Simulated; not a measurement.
Below: the site moment of CuAs2O4 (Trippkeite), space group P4_2/mbc.

Computed with an electronic-structure code: PBEsol with U = 6 eV on Cu d; plane-wave spin-polarised DFT, collinear, default PAW files, self-consistent single point. Run with cutoff 420 eV, 4×4×6 k-mesh, Fermi-Dirac occupations, smearing width 0.02 eV, search for lower states off, initial order antiferro ++--, supercell matrix ([1, 0, 0], [0, 1, 0], [0, 0, 1]), start orbitals matrices of the lowest run so far, starting moments on Cu, summing to 0 μB. Functional: PBEsol with U = 6 eV on Cu d. The state is antiferromagnetic and need not be the lowest. The cell is a database entry; whether it is the phase that this substance takes at low temperature was not checked, so the results belong to this structure alone. The program's own search for lower states was off in the run that this rests on.

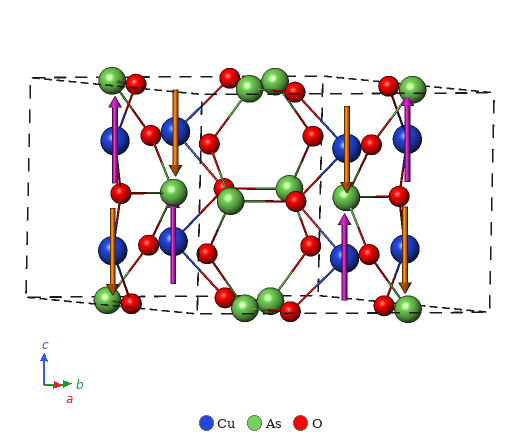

Site moment as arrows, the longest 0.673 μB. Up and down stand for the sign. Arrows give size and sign along the axis of quantisation, drawn up and down the page. The two directions have two colours. Some periodic images of atoms are drawn too.

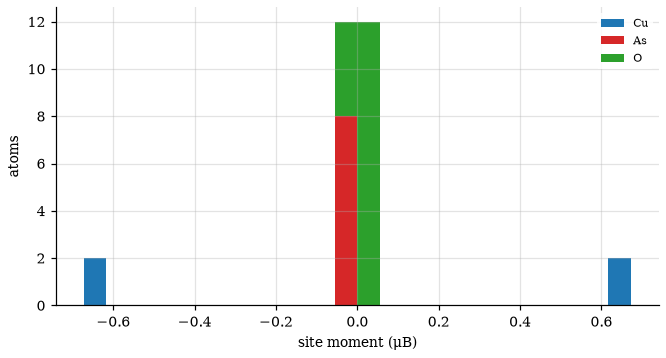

Site moment as a stacked histogram.

Question: What are the main numbers here, and why do they look so?

Opposed moments of equal size cancel, so the cell has no net moment. Symmetry leaves 4 kinds of site among the 28 atoms, and equivalent atoms carry values of equal size. Of the site moment by atom, the largest in size is 0.673 μB, on Cu1.

Site moment by element, in μB:

| element | atoms | mean | spread (r.m.s.) | least | largest |
| --- | --- | --- | --- | --- | --- |
| Cu | 4 | 0.000 | 0.673 | -0.673 | 0.673 |
| As | 8 | 0.000 | 0.000 | 0.000 | 0.000 |
| O | 16 | 0.000 | 0.007 | -0.010 | 0.010 |

The atoms farthest from the mean of their element:

| atom | x, y, z (Å) | site moment (μB) |
| --- | --- | --- |
| Cu1 | 0.00, 4.30, 1.39 | 0.673 |
| Cu2 | 4.30, 0.00, 4.18 | 0.673 |
| Cu3 | 0.00, 4.30, 4.18 | -0.673 |
| Cu4 | 4.30, 0.00, 1.39 | -0.673 |
| O13 | 6.04, 1.75, 1.39 | -0.010 |
| O14 | 6.84, 6.04, 4.18 | -0.010 |
| O15 | 2.55, 6.84, 1.39 | -0.010 |
| O16 | 1.75, 2.55, 4.18 | -0.010 |

Cost of the run (SCF, PBEsol+U, spin-polarised, CuAs2O4, 28 atoms, k-mesh 4×4×6, cutoff 420 eV): 3.4 s of wall time on 1 × NVIDIA GB200 with 32 threads of Arm Neoverse V2, shared host.

[Hosts, paths, dates, database ids (printed as entryN), source tags and the programs' standing remarks are cut or masked in the printed files.]

[Where a cell is said to come from a database of computed structures, the database is the Materials Project.]
